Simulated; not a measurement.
# C3H4MgO3: one molecule under many settings

Aim: run C3H4MgO3 under a spread of inputs, and see what each costs and gives.

Computed with an electronic-structure code, Gaussian basis. Level: the settings change from run to run.

### Step 1. The molecule

The geometry comes from an earlier relaxation with PBE0-D4 in a triple-zeta def2 set; it is a stationary point, not always the lowest conformer.

11 atoms, charge 0, spin multiplicity 1.

Atoms are counted from 1 here; the program's logs count them from 0.

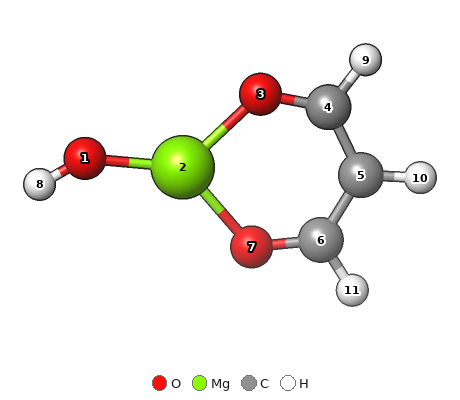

The geometry (oxygen red, magnesium green, carbon grey, hydrogen white); atoms are numbered from 1 in the order of the file.

As a file:

```mol
C3H4MgO3
  3D, bonds by distance, orders not assigned

 11 11  0  0  0  0  0  0  0  0999 V2000
   -0.4299   -3.1823    1.0416 O   0  0
   -0.2070   -1.5067    0.4702 Mg  0  0
    0.4729    0.0634    1.3886 O   0  0
    0.5850    1.2097    0.8755 C   0  0
    0.2510    1.5758   -0.4280 C   0  0
   -0.2694    0.6859   -1.3662 C   0  0
   -0.5101   -0.5400   -1.1900 O   0  0
   -0.7238   -4.0494    0.7911 H   0  0
    0.9880    1.9959    1.5282 H   0  0
    0.4041    2.6041   -0.7266 H   0  0
   -0.4954    1.0863   -2.3638 H   0  0
  1  2  8  0
  2  3  8  0
  3  4  8  0
  4  5  8  0
  5  6  8  0
  6  7  8  0
  1  8  8  0
  4  9  8  0
  5 10  8  0
  6 11  8  0
  2  7  8  0
M  END
```

### Step 2. PBE0-DH/pcseg-2

Options: charge -1, multiplicity 2, a grid of angular degree 47, high accuracy, the search for lower states set to off.

Input file in.yaml:

```yaml
crystal:
  periodic: [false, false, false]
  atoms:
    - {symbol: O, position_ang: [-0.429938, -3.182292, 1.041579]}
    - {symbol: Mg, position_ang: [-0.207017, -1.506665, 0.470243]}
    - {symbol: O, position_ang: [0.472885, 0.063442, 1.388647]}
    - {symbol: C, position_ang: [0.585034, 1.209723, 0.875539]}
    - {symbol: C, position_ang: [0.251013, 1.575780, -0.428024]}
    - {symbol: C, position_ang: [-0.269377, 0.685920, -1.366250]}
    - {symbol: O, position_ang: [-0.510132, -0.539963, -1.190010]}
    - {symbol: H, position_ang: [-0.723805, -4.049374, 0.791132]}
    - {symbol: H, position_ang: [0.988010, 1.995939, 1.528224]}
    - {symbol: H, position_ang: [0.404051, 2.604110, -0.726643]}
    - {symbol: H, position_ang: [-0.495423, 1.086280, -2.363840]}
basis:
  gaussian: {orbitals: pcseg-2, final_grid: {core_spheres: 20, valence_spheres: 16, degree: 47}}
total_charge: -1
magnetization: {spin_polarized: true, initial_magnetization: 1}
hamiltonian: {xc: {name: PBE0-DH}}
accuracy: high
scf: {lower_state_search: off}
output: {forces: true}
```

Launch:

```sh
> dft run in.yaml --threads 4 --pin off --events-out ev --progress --plain --max-ram 11315MiB
```

Standard output (excerpt; [...] marks lines left out):

```text
Functional definition: PBE0-DH
  name "PBE0-DH"
  cite "Brémond & Adamo, J. Chem. Phys. 135, 024106 (2011) doi:10.1063/1.3604569"
  cite "Perdew, Burke & Ernzerhof, Phys. Rev. Lett. 77, 3865 (1996) doi:10.1103/PhysRevLett.77.3865"
[...]
4660 factors; integrals over basis functions are off by at most 6.7e-8 eV
[...]
mean field -14749.37775051 eV, -542.0296348438 hartree, gradient 1.4e-8 eV, S^2 0.801464; 0 other end points of the search recorded, 0 dependent functions left out
7 core orbitals not correlated: weight in the atoms' cores, before any rotation towards them, 1.000 or more for the frozen orbitals, at most 0.000 for the correlated occupied ones
reference -14749.37775297 eV, -542.0296349344 hartree; 23, 22 occupied and 225, 226 virtual orbitals, 4660 factors
second order -40.62617531 eV of doubles, -0.00000000 eV of singles
[...]
Total energy: -14754.45602489 eV, -542.2162579851 hartree
Atom 0 at    -0.429938    -3.182292     1.041579 Å, force    -0.210314    -1.064740     0.152710 eV/Å
Atom 1 at    -0.207017    -1.506665     0.470243 Å, force     0.285549     1.910076    -0.551879 eV/Å
Atom 2 at     0.472885     0.063442     1.388647 Å, force    -0.429188    -3.609249     1.380960 eV/Å
Atom 3 at     0.585034     1.209723     0.875539 Å, force     0.453382     3.250642    -1.036755 eV/Å
Atom 4 at     0.251013     1.575780    -0.428024 Å, force    -0.055764    -0.432440     0.149384 eV/Å
Atom 5 at    -0.269377     0.685920    -1.366250 Å, force     0.508703     3.285357    -0.892276 eV/Å
Atom 6 at    -0.510132    -0.539963    -1.190010 Å, force    -0.674246    -3.793002     0.763364 eV/Å
Atom 7 at    -0.723805    -4.049374     0.791132 Å, force     0.108380     0.356158     0.064496 eV/Å
Atom 8 at     0.988010     1.995939     1.528224 Å, force    -0.007221     0.045634    -0.055668 eV/Å
Atom 9 at     0.404051     2.604110    -0.726643 Å, force    -0.001411    -0.008862     0.001873 eV/Å
Atom 10 at    -0.495423     1.086280    -2.363840 Å, force     0.022129     0.060427     0.023789 eV/Å
Dipole moment:    -0.118334    -0.377581    -0.080841 e Å
Checks for a lower state left out: starts, cluster_reference, orbital_swaps, neighbouring_geometries, increment
```

It took 2.1 min on 4 threads of Arm Neoverse V1, shared host; peak memory 2.5 GiB.

Largest force 3.927 eV/Å, ⟨S²⟩ 0.801.

### Step 3. PBE0/def2-SVPD

Options: D3(BJ) dispersion, high accuracy.

Changes to in.yaml since step 2:

```diff
@@ -15,8 +15,4 @@
 basis:
-  gaussian: {orbitals: pcseg-2, final_grid: {core_spheres: 20, valence_spheres: 16, degree: 47}}
-total_charge: -1
-magnetization: {spin_polarized: true, initial_magnetization: 1}
-hamiltonian: {xc: {name: PBE0-DH}}
+  gaussian: {orbitals: def2-SVPD}
+hamiltonian: {xc: {name: PBE0}, dispersion: d3bj}
 accuracy: high
-scf: {lower_state_search: off}
-output: {forces: true}
```

Launched as before.

Standard output:

```text
Functional definition: PBE0
  name "PBE0"
  cite "Adamo & Barone, J. Chem. Phys. 110, 6158 (1999) doi:10.1063/1.478522"
  cite "Perdew, Burke & Ernzerhof, Phys. Rev. Lett. 77, 3865 (1996) doi:10.1103/PhysRevLett.77.3865"
  parent pbe
  parameter a = 0.25
  parameter kappa = 0.804
  parameter beta = 0.06672455060314922
  exchange = (1 - a)*pbe_x(kappa = kappa, mu = beta*pi^2/3) + a*exact_x
  correlation = pbe_c(beta = beta)
3595 factors; integrals over basis functions are off by at most 3.6e-9 eV
mean field evaluation 1: about -14730.3032 eV, gradient 8.4e1 eV
mean field evaluation 2: about -14691.9423 eV, gradient 1.6e2 eV
mean field evaluation 4: about -14743.0718 eV, gradient 8.9e0 eV
mean field evaluation 8: about -14743.4806 eV, gradient 1.4e0 eV
mean field evaluation 16: about -14743.4846 eV, gradient 4.3e-4 eV
mean field -14743.48462964 eV, -541.8130666465 hartree, gradient 2.5e-8 eV, S^2 0.000000; 0 other end points of the search recorded, 0 dependent functions left out
reference -14743.48463503 eV, -541.8130668446 hartree; 29, 29 occupied and 153, 153 virtual orbitals, 3595 factors
Total energy: -14743.69686948 eV, -541.8208663166 hartree
```

It took 10 s on 4 threads of Arm Neoverse V1, shared host; peak memory 1.1 GiB.

### Step 4. LC-wPBE/x2c-TZVPPall

This run has atoms shaken by 0.03 Å, the search for lower states set to full.

Input file in.yaml:

```yaml
crystal:
  periodic: [false, false, false]
  atoms:
    - {symbol: O, position_ang: [-0.486882, -3.223886, 1.065681]}
    - {symbol: Mg, position_ang: [-0.212808, -1.545245, 0.476055]}
    - {symbol: O, position_ang: [0.513221, 0.039097, 1.442150]}
    - {symbol: C, position_ang: [0.563917, 1.257895, 0.864586]}
    - {symbol: C, position_ang: [0.251308, 1.513071, -0.400626]}
    - {symbol: C, position_ang: [-0.277661, 0.647046, -1.379824]}
    - {symbol: O, position_ang: [-0.539702, -0.556380, -1.188112]}
    - {symbol: H, position_ang: [-0.745351, -4.078498, 0.806862]}
    - {symbol: H, position_ang: [0.960396, 2.047097, 1.492730]}
    - {symbol: H, position_ang: [0.400264, 2.630931, -0.755686]}
    - {symbol: H, position_ang: [-0.486606, 1.107494, -2.381604]}
basis:
  gaussian: {orbitals: x2c-TZVPPall}
hamiltonian: {xc: {name: LC-wPBE}}
scf: {lower_state_search: full}
output: {forces: true}
```

Launched as before.

Standard output (excerpt; [...] marks lines left out):

```text
Functional definition: LC-wPBE
  name "LC-wPBE"
  cite "Vydrov & Scuseria, J. Chem. Phys. 125, 234109 (2006) doi:10.1063/1.2409292"
  cite "Heyd & Scuseria, J. Chem. Phys. 120, 7274 (2004) doi:10.1063/1.1668634"
  cite "Ernzerhof & Perdew, J. Chem. Phys. 109, 3313 (1998) doi:10.1063/1.476928"
  cite "Perdew, Burke & Ernzerhof, Phys. Rev. Lett. 77, 3865 (1996) doi:10.1103/PhysRevLett.77.3865"
  parent pbe
[...]
1517 factors; their error is unknown
470 factors; integrals over basis functions are off by at most 2.3e-5 eV
[...]
mean field -14774.17519714 eV, -542.9409241992 hartree, gradient 6.6e-5 eV, S^2 0.000000; 0 other end points of the search recorded, 0 dependent functions left out
[...]
reference -14774.17519715 eV, -542.9409241995 hartree; 29, 29 occupied and 245, 245 virtual orbitals, 1517 factors
Total energy: -14774.17519715 eV, -542.9409241995 hartree
Relativity: scalar
[...]
Atom 1 at    -0.212808    -1.545245     0.476055 Å, force     0.204794     0.257010     0.560750 eV/Å
Atom 2 at     0.513221     0.039097     1.442150 Å, force    -0.214597     2.917997    -1.722152 eV/Å
Atom 3 at     0.563917     1.257895     0.864586 Å, force     0.599256    -4.588641     3.282266 eV/Å
Atom 4 at     0.251308     1.513071    -0.400626 Å, force    -0.370310     3.799683    -3.522539 eV/Å
Atom 5 at    -0.277661     0.647046    -1.379824 Å, force     0.128611     0.550646     0.334819 eV/Å
Atom 6 at    -0.539702    -0.556380    -1.188112 Å, force    -0.089820    -0.189612    -0.383055 eV/Å
Atom 7 at    -0.745351    -4.078498     0.806862 Å, force    -0.320902    -1.064655    -0.297222 eV/Å
Atom 8 at     0.960396     2.047097     1.492730 Å, force    -0.044643     0.128255     0.206778 eV/Å
Atom 9 at     0.400264     2.630931    -0.755686 Å, force    -0.343994    -2.524345     0.774040 eV/Å
Atom 10 at    -0.486606     1.107494    -2.381604 Å, force     0.106199    -0.572087     0.642505 eV/Å
Dipole moment:     0.011142     0.700302    -0.602580 e Å
```

Run time: 4.7 s. Hardware: 4 threads of Arm Neoverse V1, shared host; peak memory 0.57 GiB.

Largest force 5.673 eV/Å, dipole 4.44 D.

### Step 5. rPW86-PBE/def2-TZVP

Set apart from the defaults: charge -1, multiplicity 2, restricted open-shell orbitals.

Input file in.yaml:

```yaml
crystal:
  periodic: [false, false, false]
  atoms:
    - {symbol: O, position_ang: [-0.429938, -3.182292, 1.041579]}
    - {symbol: Mg, position_ang: [-0.207017, -1.506665, 0.470243]}
    - {symbol: O, position_ang: [0.472885, 0.063442, 1.388647]}
    - {symbol: C, position_ang: [0.585034, 1.209723, 0.875539]}
    - {symbol: C, position_ang: [0.251013, 1.575780, -0.428024]}
    - {symbol: C, position_ang: [-0.269377, 0.685920, -1.366250]}
    - {symbol: O, position_ang: [-0.510132, -0.539963, -1.190010]}
    - {symbol: H, position_ang: [-0.723805, -4.049374, 0.791132]}
    - {symbol: H, position_ang: [0.988010, 1.995939, 1.528224]}
    - {symbol: H, position_ang: [0.404051, 2.604110, -0.726643]}
    - {symbol: H, position_ang: [-0.495423, 1.086280, -2.363840]}
basis:
  gaussian: {orbitals: def2-TZVP}
total_charge: -1
magnetization: {spin_polarized: false, initial_magnetization: 1}
hamiltonian: {xc: {name: rPW86-PBE}}
output: {forces: true}
```

Same command.

Standard output (excerpt; [...] marks lines left out):

```text
Functional definition: rPW86-PBE
  name "rPW86-PBE"
  cite "Murray, Lee & Langreth, J. Chem. Theory Comput. 5, 2754 (2009) doi:10.1021/ct900365q"
  cite "Perdew, Burke & Ernzerhof, Phys. Rev. Lett. 77, 3865 (1996) doi:10.1103/PhysRevLett.77.3865"
  parent pbe
[...]
1457 factors; their error is unknown
[...]
mean field -14793.67955539 eV, -543.6576961445 hartree, gradient 8.0e-6 eV, S^2 0.750000; 5 other end points of the search recorded, 0 dependent functions left out
[...]
reference -14793.67970302 eV, -543.6577015698 hartree; 30, 29 occupied and 212, 213 virtual orbitals, 1457 factors
Total energy: -14793.67970302 eV, -543.6577015698 hartree
Atom 0 at    -0.429938    -3.182292     1.041579 Å, force     0.088871    -0.475761     0.568384 eV/Å
Atom 1 at    -0.207017    -1.506665     0.470243 Å, force     0.187567     1.538205    -0.509841 eV/Å
Atom 2 at     0.472885     0.063442     1.388647 Å, force    -0.307715    -3.995029     1.895107 eV/Å
Atom 3 at     0.585034     1.209723     0.875539 Å, force     0.360639     3.540227    -0.961856 eV/Å
Atom 4 at     0.251013     1.575780    -0.428024 Å, force    -0.006847    -0.071819     0.046318 eV/Å
Atom 5 at    -0.269377     0.685920    -1.366250 Å, force     0.669448     3.428882    -1.102687 eV/Å
Atom 6 at    -0.510132    -0.539963    -1.190010 Å, force    -0.909390    -4.288825     0.518023 eV/Å
Atom 7 at    -0.723805    -4.049374     0.791132 Å, force    -0.203583    -0.509826    -0.211140 eV/Å
Atom 8 at     0.988010     1.995939     1.528224 Å, force     0.209288     0.312311     0.166009 eV/Å
Atom 9 at     0.404051     2.604110    -0.726643 Å, force     0.044346     0.301167    -0.087176 eV/Å
Atom 10 at    -0.495423     1.086280    -2.363840 Å, force    -0.132624     0.220469    -0.321141 eV/Å
Dipole moment:    -0.076523    -0.222716    -0.097664 e Å
```

It took 35 s on 4 threads of Arm Neoverse V1, shared host; peak memory 0.93 GiB.

Largest force 4.432 eV/Å.

### Step 6. wB97X-V/cc-pVDZ

This run has a grid of angular degree 11, relativity set to scalar, high accuracy.

Changes to in.yaml since step 5:

```diff
@@ -15,6 +15,5 @@
 basis:
-  gaussian: {orbitals: def2-TZVP}
-total_charge: -1
-magnetization: {spin_polarized: false, initial_magnetization: 1}
-hamiltonian: {xc: {name: rPW86-PBE}}
+  gaussian: {orbitals: cc-pVDZ, final_grid: {core_spheres: 5, valence_spheres: 4, degree: 11}}
+hamiltonian: {xc: {name: wB97X-V}, pseudopotentials: {relativity: scalar}}
+accuracy: high
 output: {forces: true}
```

Same command.

Standard output (excerpt; [...] marks lines left out):

```text
Functional definition: wB97X-V
  name "wB97X-V"
  cite "Mardirossian & Head-Gordon, Phys. Chem. Chem. Phys. 16, 9904 (2014) doi:10.1039/C3CP54374A"
  cite "Becke, J. Chem. Phys. 107, 8554 (1997) doi:10.1063/1.475007"
  cite "Vydrov & Van Voorhis, J. Chem. Phys. 133, 244103 (2010) doi:10.1063/1.3521275"
[...]
      + integral(e_c_pw_opposite_spin*poly(b97_u_opposite, cos0, cos1)) + vv10(b, c)
2851 factors; integrals over basis functions are off by at most 1.6e-8 eV
492 factors; integrals over basis functions are off by at most 2.3e-9 eV
[...]
mean field -14774.02107112 eV, -542.9352601724 hartree, gradient 2.5e-8 eV, S^2 0.000000; 0 other end points of the search recorded, 0 dependent functions left out
[...]
reference -14774.02107082 eV, -542.9352601616 hartree; 29, 29 occupied and 93, 93 virtual orbitals, 2851 factors
Total energy: -14774.02107082 eV, -542.9352601616 hartree
[...]
Atom 1 at    -0.207017    -1.506665     0.470243 Å, force    -0.057912    -0.319541     0.061626 eV/Å
Atom 2 at     0.472885     0.063442     1.388647 Å, force     0.013200    -0.392726     0.334257 eV/Å
Atom 3 at     0.585034     1.209723     0.875539 Å, force     0.038688     0.256701    -0.072157 eV/Å
Atom 4 at     0.251013     1.575780    -0.428024 Å, force     0.019438     0.131461    -0.039163 eV/Å
Atom 5 at    -0.269377     0.685920    -1.366250 Å, force     0.038292     0.248609    -0.067663 eV/Å
Atom 6 at    -0.510132    -0.539963    -1.190010 Å, force    -0.142146    -0.489096    -0.072618 eV/Å
Atom 7 at    -0.723805    -4.049374     0.791132 Å, force    -0.139111    -0.362191    -0.153507 eV/Å
Atom 8 at     0.988010     1.995939     1.528224 Å, force     0.126864     0.182015     0.255152 eV/Å
Atom 9 at     0.404051     2.604110    -0.726643 Å, force     0.050791     0.350192    -0.106290 eV/Å
Atom 10 at    -0.495423     1.086280    -2.363840 Å, force    -0.092670     0.051558    -0.323951 eV/Å
Dipole moment:     0.025120     0.578775    -0.355895 e Å
```

Wall time 37 s (4 threads of Arm Neoverse V1, shared host); peak memory 0.65 GiB.

Largest force 0.516 eV/Å, dipole 3.27 D.

### Step 7. revPBE0/cc-pVTZ

This run has finite nuclei.

Changes to in.yaml since step 6:

```diff
@@ -15,5 +15,3 @@
 basis:
-  gaussian: {orbitals: cc-pVDZ, final_grid: {core_spheres: 5, valence_spheres: 4, degree: 11}}
-hamiltonian: {xc: {name: wB97X-V}, pseudopotentials: {relativity: scalar}}
-accuracy: high
-output: {forces: true}
+  gaussian: {orbitals: cc-pVTZ, nuclear_model: gaussian}
+hamiltonian: {xc: {name: revPBE0}}
```

Same command.

Standard output (excerpt; [...] marks lines left out):

```text
Functional definition: revPBE0
  name "revPBE0"
  cite "Zhang & Yang, Phys. Rev. Lett. 80, 890 (1998) doi:10.1103/PhysRevLett.80.890"
  cite "Adamo & Barone, J. Chem. Phys. 110, 6158 (1999) doi:10.1063/1.478522"
  cite "Perdew, Burke & Ernzerhof, Phys. Rev. Lett. 77, 3865 (1996) doi:10.1103/PhysRevLett.77.3865"
[...]
1548 factors; their error is unknown
[...]
mean field -14762.45288388 eV, -542.5101371328 hartree, gradient 7.6e-5 eV, S^2 0.000000; 0 other end points of the search recorded, 0 dependent functions left out
reference -14762.45294554 eV, -542.5101393986 hartree; 29, 29 occupied and 241, 241 virtual orbitals, 1548 factors
Total energy: -14762.45294554 eV, -542.5101393986 hartree
```

Wall time 3.3 s (4 threads of Arm Neoverse V1, shared host); peak memory 0.56 GiB.

### Step 8. All runs side by side

| level | charge | multiplicity | geometry | functions | energy (eV) | time |
| --- | --- | --- | --- | --- | --- | --- |
| PBE0-DH/pcseg-2 | -1 | 2 | relaxed | 255 | -14754.456 | 2.1 min |
| PBE0/def2-SVPD | 0 | 1 | relaxed | 182 | -14743.697 | 10 s |
| LC-wPBE/x2c-TZVPPall | 0 | 1 | shaken | 274 | -14774.175 | 4.7 s |
| rPW86-PBE/def2-TZVP | -1 | 2 | relaxed | 242 | -14793.680 | 35 s |
| wB97X-V/cc-pVDZ | 0 | 1 | relaxed | 122 | -14774.021 | 37 s |
| revPBE0/cc-pVTZ | 0 | 1 | relaxed | 270 | -14762.453 | 3.3 s |

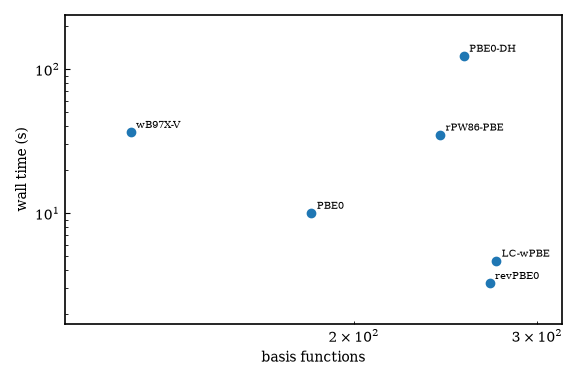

Wall time against the number of basis functions (shared host).

### Step 9. Results

```
                                         quantity                     value
                                             runs                         6
                                         quickest    revPBE0/cc-pVTZ, 3.3 s
                                          slowest  PBE0-DH/pcseg-2, 2.1 min
spread of total energies, same state and geometry                   30.3 eV
```

What this shows: PBE0-DH/pcseg-2 took 38 times as long as revPBE0/cc-pVTZ. The jobs differ in tasks and options as well as level. The totals spread over 30 eV; they can't be compared across methods or bases. Some of these runs are scalar-relativistic and others not, which shifts the totals of all-electron atoms past neon by several eV an atom and more; core potentials, where a basis has them, take the core out of the total altogether. At the PBE0-D4/def2-TZVP geometry and in the same state, the sound runs without point charges leave forces up to 0.52 eV/Å (wB97X-V/cc-pVDZ), against 5.7 eV/Å where the atoms were moved.
